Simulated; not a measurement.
# B2H3SClO: a short trajectory

What does B2H3SClO do in its first 50 fs with a Langevin thermostat, with the temperature set to 500 K?

Program: an electronic-structure code, Gaussian basis. Level of theory: r2SCAN/6-31G* with rVV10 dispersion. These are calculated values, not measurements.

## 1. Structure used throughout

The structure was relaxed beforehand with PBE0-D4/def2-TZVP.

SMILES `BSB(O)Cl`, 8 atoms, charge 0, spin multiplicity 1.

Atoms are counted from 1 here; the program's logs count them from 0.

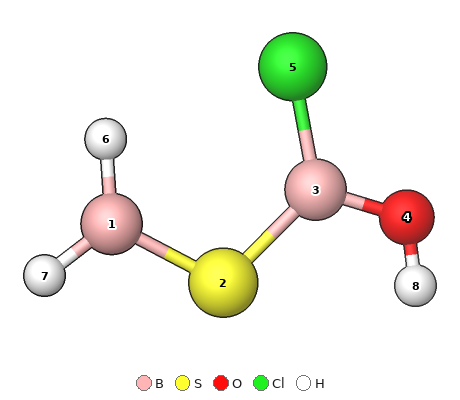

The geometry (boron pink, sulfur yellow, oxygen red, chlorine green, hydrogen white); atoms are numbered from 1 in the order of the file.

Coordinates:

```xyz
8

B    -0.69238    0.04688    1.66794
S    -1.02395    0.05774   -0.08039
B     0.59369   -0.04938   -0.95488
O     0.59323   -0.05726   -2.30050
Cl    2.14279   -0.14120   -0.15149
H     0.41575   -0.02072    2.08887
H    -1.65384    0.11161    2.36817
H    -0.28320   -0.00477   -2.69352
```

## 2. Dynamics

The input, in.yaml:

```yaml
crystal:
  periodic: [false, false, false]
  atoms:
    - {symbol: B, position_ang: [-0.692378, 0.046878, 1.667940]}
    - {symbol: S, position_ang: [-1.023947, 0.057740, -0.080391]}
    - {symbol: B, position_ang: [0.593690, -0.049385, -0.954877]}
    - {symbol: O, position_ang: [0.593226, -0.057256, -2.300497]}
    - {symbol: Cl, position_ang: [2.142790, -0.141201, -0.151491]}
    - {symbol: H, position_ang: [0.415754, -0.020715, 2.088868]}
    - {symbol: H, position_ang: [-1.653838, 0.111612, 2.368170]}
    - {symbol: H, position_ang: [-0.283197, -0.004775, -2.693522]}
basis:
  gaussian: {orbitals: "6-31G*"}
hamiltonian: {xc: {name: r2SCAN}, dispersion: rvv10}
md: {timestep: 1 fs, n_steps: 50, ensemble: nvt_langevin, temperature: 500, initial_velocities: maxwell_boltzmann, friction: 0.01, seed: 485}
```

On the command line:

```console
> dft run in.yaml --threads 2 --pin off --events-out ev --progress --plain --max-ram 4352MiB
```

The log of the run:

```text
Functional definition: r2SCAN+rVV10
  name "r2SCAN+rVV10"
  cite "Furness, Kaplan, Ning, Perdew & Sun, J. Phys. Chem. Lett. 11, 8208 (2020) doi:10.1021/acs.jpclett.0c02405"
  cite "Furness, Kaplan, Ning, Perdew & Sun, J. Phys. Chem. Lett. 11, 9248 (2020) doi:10.1021/acs.jpclett.0c03077"
  cite "Vydrov & Van Voorhis, J. Chem. Phys. 133, 244103 (2010) doi:10.1063/1.3521275"
  cite "Sabatini, Gorni & de Gironcoli, Phys. Rev. B 87, 041108(R) (2013) doi:10.1103/PhysRevB.87.041108"
  cite "Ning et al., Phys. Rev. B 106, 075422 (2022) doi:10.1103/PhysRevB.106.075422"
  parent "r2scan"
  parameter k0 = 0.174
  parameter k1 = 0.065
  parameter a1 = 4.9479
  exchange = r2scan_x(k0 = k0, k1 = k1, a1 = a1)
  correlation = r2scan_c + rvv10(11.95, 0.0093)
990 factors; their error is unknown
mean field evaluation 1: about -26799.3248 eV, gradient 4.6e1 eV
mean field evaluation 2: about -26788.8270 eV, gradient 8.7e1 eV
mean field evaluation 4: about -26803.1572 eV, gradient 3.5e0 eV
mean field evaluation 8: about -26803.1972 eV, gradient 1.4e-1 eV
mean field evaluation 16: about -26803.1329 eV, gradient 1.3e-4 eV
mean field -26803.13287271 eV, -984.9969652561 hartree, gradient 1.4e-5 eV, S^2 0.000000; 0 other end points of the search recorded, 0 dependent functions left out
the calculation of the forces begins
reference -26803.13288015 eV, -984.9969655294 hartree; 27, 27 occupied and 62, 62 virtual orbitals, 990 factors
md step     0: t =     0.00 fs  T =   437.5 K  F+E_penalty+E_count = -26803.13287271 eV  E_kin = 0.452410 eV  (29 SCF iters)
these checks for a lower state are left out or cut short: starts, cluster_reference, orbital_swaps, neighbouring_geometries, increment
990 factors; their error is unknown
mean field -26803.10904548 eV, -984.9960896215 hartree, gradient 2.3e-5 eV, S^2 0.000000; 0 other end points of the search recorded, 0 dependent functions left out
the calculation of the forces begins
reference -26803.10905290 eV, -984.9960898944 hartree; 27, 27 occupied and 62, 62 virtual orbitals, 990 factors
md step     1: t =     1.00 fs  T =   406.1 K  F+E_penalty+E_count = -26803.10904548 eV  E_kin = 0.419938 eV  (31 SCF iters)
these checks for a lower state are left out or cut short: starts, cluster_reference, orbital_swaps, neighbouring_geometries, increment
990 factors; their error is unknown
mean field evaluation 32: about -26803.0806 eV, gradient 2.4e-5 eV
mean field -26803.08060995 eV, -984.9950446350 hartree, gradient 2.5e-5 eV, S^2 0.000000; 0 other end points of the search recorded, 0 dependent functions left out
the calculation of the forces begins
reference -26803.08061737 eV, -984.9950449079 hartree; 27, 27 occupied and 62, 62 virtual orbitals, 990 factors
md step     2: t =     2.00 fs  T =   376.9 K  F+E_penalty+E_count = -26803.08060995 eV  E_kin = 0.389784 eV  (31 SCF iters)
[... from here on, the SCF cycles and remarks between the steps are left out ...]
md step     3: t =     3.00 fs  T =   365.7 K  F+E_penalty+E_count = -26803.05506570 eV  E_kin = 0.378120 eV  (30 SCF iters)
md step     4: t =     4.00 fs  T =   315.6 K  F+E_penalty+E_count = -26803.01223492 eV  E_kin = 0.326406 eV  (32 SCF iters)
md step     5: t =     5.00 fs  T =   300.1 K  F+E_penalty+E_count = -26802.96797692 eV  E_kin = 0.310362 eV  (32 SCF iters)
md step     6: t =     6.00 fs  T =   285.9 K  F+E_penalty+E_count = -26802.93802842 eV  E_kin = 0.295616 eV  (32 SCF iters)
md step     7: t =     7.00 fs  T =   284.3 K  F+E_penalty+E_count = -26802.92366139 eV  E_kin = 0.293941 eV  (32 SCF iters)
md step     8: t =     8.00 fs  T =   266.4 K  F+E_penalty+E_count = -26802.91589628 eV  E_kin = 0.275431 eV  (32 SCF iters)
md step     9: t =     9.00 fs  T =   249.2 K  F+E_penalty+E_count = -26802.90387863 eV  E_kin = 0.257657 eV  (31 SCF iters)
md step    10: t =    10.00 fs  T =   264.5 K  F+E_penalty+E_count = -26802.89907859 eV  E_kin = 0.273535 eV  (33 SCF iters)
md step    11: t =    11.00 fs  T =   258.4 K  F+E_penalty+E_count = -26802.91037330 eV  E_kin = 0.267161 eV  (33 SCF iters)
md step    12: t =    12.00 fs  T =   283.9 K  F+E_penalty+E_count = -26802.92000447 eV  E_kin = 0.293573 eV  (33 SCF iters)
md step    13: t =    13.00 fs  T =   274.0 K  F+E_penalty+E_count = -26802.92483198 eV  E_kin = 0.283368 eV  (32 SCF iters)
md step    14: t =    14.00 fs  T =   286.3 K  F+E_penalty+E_count = -26802.93584738 eV  E_kin = 0.296099 eV  (31 SCF iters)
md step    15: t =    15.00 fs  T =   307.9 K  F+E_penalty+E_count = -26802.95539473 eV  E_kin = 0.318434 eV  (32 SCF iters)
md step    16: t =    16.00 fs  T =   287.2 K  F+E_penalty+E_count = -26802.97484913 eV  E_kin = 0.297032 eV  (32 SCF iters)
md step    17: t =    17.00 fs  T =   339.5 K  F+E_penalty+E_count = -26802.98984474 eV  E_kin = 0.351062 eV  (32 SCF iters)
md step    18: t =    18.00 fs  T =   340.2 K  F+E_penalty+E_count = -26803.00319002 eV  E_kin = 0.351821 eV  (31 SCF iters)
md step    19: t =    19.00 fs  T =   327.1 K  F+E_penalty+E_count = -26803.01212293 eV  E_kin = 0.338277 eV  (32 SCF iters)
md step    20: t =    20.00 fs  T =   326.3 K  F+E_penalty+E_count = -26803.01496619 eV  E_kin = 0.337468 eV  (32 SCF iters)
md step    21: t =    21.00 fs  T =   323.6 K  F+E_penalty+E_count = -26803.01220820 eV  E_kin = 0.334615 eV  (32 SCF iters)
md step    22: t =    22.00 fs  T =   335.2 K  F+E_penalty+E_count = -26802.99996448 eV  E_kin = 0.346631 eV  (31 SCF iters)
md step    23: t =    23.00 fs  T =   318.2 K  F+E_penalty+E_count = -26802.98066055 eV  E_kin = 0.329014 eV  (32 SCF iters)
md step    24: t =    24.00 fs  T =   280.4 K  F+E_penalty+E_count = -26802.96138378 eV  E_kin = 0.289965 eV  (32 SCF iters)
md step    25: t =    25.00 fs  T =   297.1 K  F+E_penalty+E_count = -26802.93639582 eV  E_kin = 0.307191 eV  (32 SCF iters)
md step    26: t =    26.00 fs  T =   262.9 K  F+E_penalty+E_count = -26802.90010733 eV  E_kin = 0.271901 eV  (32 SCF iters)
md step    27: t =    27.00 fs  T =   252.8 K  F+E_penalty+E_count = -26802.86303431 eV  E_kin = 0.261461 eV  (33 SCF iters)
md step    28: t =    28.00 fs  T =   253.3 K  F+E_penalty+E_count = -26802.83749068 eV  E_kin = 0.261887 eV  (32 SCF iters)
md step    29: t =    29.00 fs  T =   199.5 K  F+E_penalty+E_count = -26802.82273633 eV  E_kin = 0.206349 eV  (32 SCF iters)
md step    30: t =    30.00 fs  T =   202.3 K  F+E_penalty+E_count = -26802.80927392 eV  E_kin = 0.209185 eV  (32 SCF iters)
md step    31: t =    31.00 fs  T =   195.4 K  F+E_penalty+E_count = -26802.80402189 eV  E_kin = 0.202074 eV  (32 SCF iters)
md step    32: t =    32.00 fs  T =   243.7 K  F+E_penalty+E_count = -26802.82139414 eV  E_kin = 0.251978 eV  (31 SCF iters)
md step    33: t =    33.00 fs  T =   291.6 K  F+E_penalty+E_count = -26802.85994068 eV  E_kin = 0.301549 eV  (32 SCF iters)
md step    34: t =    34.00 fs  T =   350.9 K  F+E_penalty+E_count = -26802.90274088 eV  E_kin = 0.362829 eV  (32 SCF iters)
md step    35: t =    35.00 fs  T =   398.5 K  F+E_penalty+E_count = -26802.93481124 eV  E_kin = 0.412037 eV  (32 SCF iters)
md step    36: t =    36.00 fs  T =   453.8 K  F+E_penalty+E_count = -26802.95981511 eV  E_kin = 0.469245 eV  (32 SCF iters)
md step    37: t =    37.00 fs  T =   453.6 K  F+E_penalty+E_count = -26802.98450397 eV  E_kin = 0.469092 eV  (32 SCF iters)
md step    38: t =    38.00 fs  T =   452.2 K  F+E_penalty+E_count = -26802.99163902 eV  E_kin = 0.467585 eV  (30 SCF iters)
md step    39: t =    39.00 fs  T =   482.7 K  F+E_penalty+E_count = -26802.96856033 eV  E_kin = 0.499166 eV  (32 SCF iters)
md step    40: t =    40.00 fs  T =   370.2 K  F+E_penalty+E_count = -26802.92283285 eV  E_kin = 0.382803 eV  (32 SCF iters)
md step    41: t =    41.00 fs  T =   335.2 K  F+E_penalty+E_count = -26802.89146353 eV  E_kin = 0.346656 eV  (31 SCF iters)
md step    42: t =    42.00 fs  T =   306.3 K  F+E_penalty+E_count = -26802.87604983 eV  E_kin = 0.316693 eV  (32 SCF iters)
md step    43: t =    43.00 fs  T =   328.3 K  F+E_penalty+E_count = -26802.84020891 eV  E_kin = 0.339440 eV  (32 SCF iters)
md step    44: t =    44.00 fs  T =   249.2 K  F+E_penalty+E_count = -26802.78245325 eV  E_kin = 0.257682 eV  (32 SCF iters)
md step    45: t =    45.00 fs  T =   267.7 K  F+E_penalty+E_count = -26802.77078680 eV  E_kin = 0.276804 eV  (32 SCF iters)
md step    46: t =    46.00 fs  T =   329.4 K  F+E_penalty+E_count = -26802.81987764 eV  E_kin = 0.340624 eV  (32 SCF iters)
md step    47: t =    47.00 fs  T =   345.1 K  F+E_penalty+E_count = -26802.85422132 eV  E_kin = 0.356816 eV  (30 SCF iters)
md step    48: t =    48.00 fs  T =   298.8 K  F+E_penalty+E_count = -26802.84794110 eV  E_kin = 0.308989 eV  (31 SCF iters)
md step    49: t =    49.00 fs  T =   257.0 K  F+E_penalty+E_count = -26802.83793397 eV  E_kin = 0.265755 eV  (32 SCF iters)
these checks for a lower state are left out or cut short: starts, cluster_reference, orbital_swaps, neighbouring_geometries, increment
990 factors; their error is unknown
mean field -26802.86161110 eV, -984.9869965757 hartree, gradient 2.6e-5 eV, S^2 0.000000; 0 other end points of the search recorded, 0 dependent functions left out
the calculation of the forces begins
reference -26802.86161859 eV, -984.9869968509 hartree; 27, 27 occupied and 62, 62 virtual orbitals, 990 factors
990 factors; their error is unknown
mean field evaluation 416: about -26802.8865 eV, gradient 3.5e0 eV
mean field -26802.86161110 eV, -984.9869965757 hartree, gradient 2.6e-5 eV, S^2 0.000000; 1 other end points of the search recorded, 0 dependent functions left out
the calculation of the forces begins
reference -26802.86161859 eV, -984.9869968509 hartree; 27, 27 occupied and 62, 62 virtual orbitals, 990 factors
md step    50: t =    50.00 fs  T =   295.1 K  F+E_penalty+E_count = -26802.86161110 eV  E_kin = 0.305178 eV  (30 SCF iters)
Total energy: -26802.86161859 eV, -984.9869968509 hartree
Atom 0 at    -0.599030     0.146095     1.590355 Å, force     0.795354    -0.008584     0.113942 eV/Å
Atom 1 at    -1.075610     0.256141    -0.105534 Å, force    -0.834531     0.116796    -0.568135 eV/Å
Atom 2 at     0.453891    -0.031272    -1.009577 Å, force     2.130004    -0.488157     0.612862 eV/Å
Atom 3 at     0.607879     0.018492    -2.333911 Å, force    -1.452843     0.093717    -1.603108 eV/Å
Atom 4 at     2.052642    -0.430062    -0.149766 Å, force    -1.014800     0.285511    -0.767075 eV/Å
Atom 5 at     0.551476    -0.071148     1.826861 Å, force    -0.358330     0.009129     0.349752 eV/Å
Atom 6 at    -1.458691     0.353109     2.343476 Å, force    -0.527589     0.051969     0.690841 eV/Å
Atom 7 at    -0.222870     0.125967    -2.897014 Å, force     1.262736    -0.060381     1.170921 eV/Å
Dipole moment:    -0.451478     0.075980    -0.296470 e Å
```

It took 2.5 min on 2 threads of Intel Xeon Platinum 8488C, shared host.

## 3. Frames and traces

One row in 4; energies are counted from the first frame:

| time (fs) | T (K) | potential (meV) | B3–Cl5 (Å) |
| --- | --- | --- | --- |
| 0.0 | 438 | 0.0 | 1.747 |
| 4.0 | 316 | 120.6 | 1.774 |
| 8.0 | 266 | 217.0 | 1.801 |
| 12.0 | 284 | 212.9 | 1.813 |
| 16.0 | 287 | 158.0 | 1.800 |
| 20.0 | 326 | 117.9 | 1.766 |
| 24.0 | 280 | 171.5 | 1.735 |
| 28.0 | 253 | 295.4 | 1.711 |
| 32.0 | 244 | 311.5 | 1.695 |
| 36.0 | 454 | 173.1 | 1.705 |
| 40.0 | 370 | 210.0 | 1.742 |
| 44.0 | 249 | 350.4 | 1.797 |
| 48.0 | 299 | 284.9 | 1.845 |

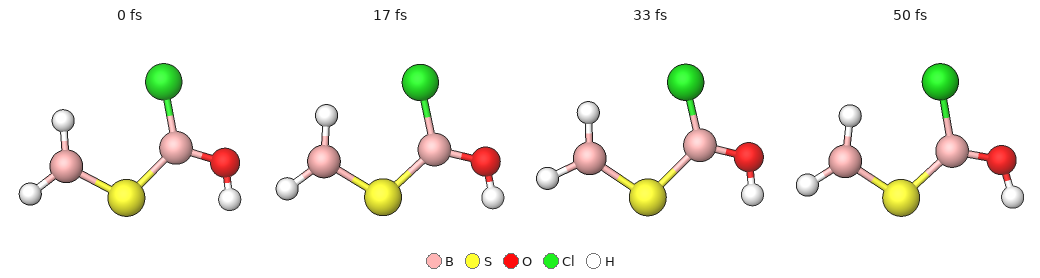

Four frames; sticks are those of the first frame.

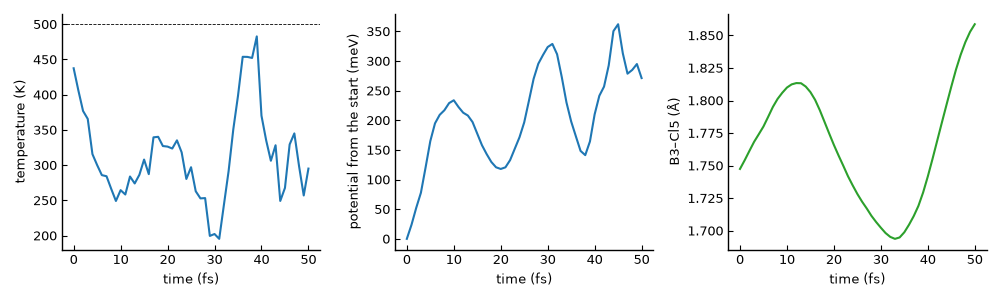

Temperature (the set value dashed), potential energy and the bond that swings most.

Positions (Å) and forces (eV/Å) at 50.0 fs:

```xyz
8

B    -0.599    0.146    1.590    0.795   -0.009    0.114
S    -1.076    0.256   -0.106   -0.835    0.117   -0.568
B     0.454   -0.031   -1.010    2.130   -0.488    0.613
O     0.608    0.018   -2.334   -1.453    0.094   -1.603
Cl    2.053   -0.430   -0.150   -1.015    0.286   -0.767
H     0.551   -0.071    1.827   -0.358    0.009    0.350
H    -1.459    0.353    2.343   -0.528    0.052    0.691
H    -0.223    0.126   -2.897    1.263   -0.060    1.171
```

## 4. What came out

| quantity | value |
| --- | --- |
| length | 50 steps of 1.0 fs |
| temperature, first and last frame | 438, 295 K |
| temperature, second half | mean 314 K, from 195 to 483 K |
| swing of the potential | 362 meV |
| range of B3–Cl5 | 1.694 to 1.859 Å |

What this shows: From 438 K at the start the temperature swings between 195 and 483 K: with 8 atoms there is no steady value. The first value differs from the one set because the log counts other degrees of freedom than the draw of velocities did. B3–Cl5 swings most, by 0.16 Å; no bond breaks. A run of 50 fs gives no averages.
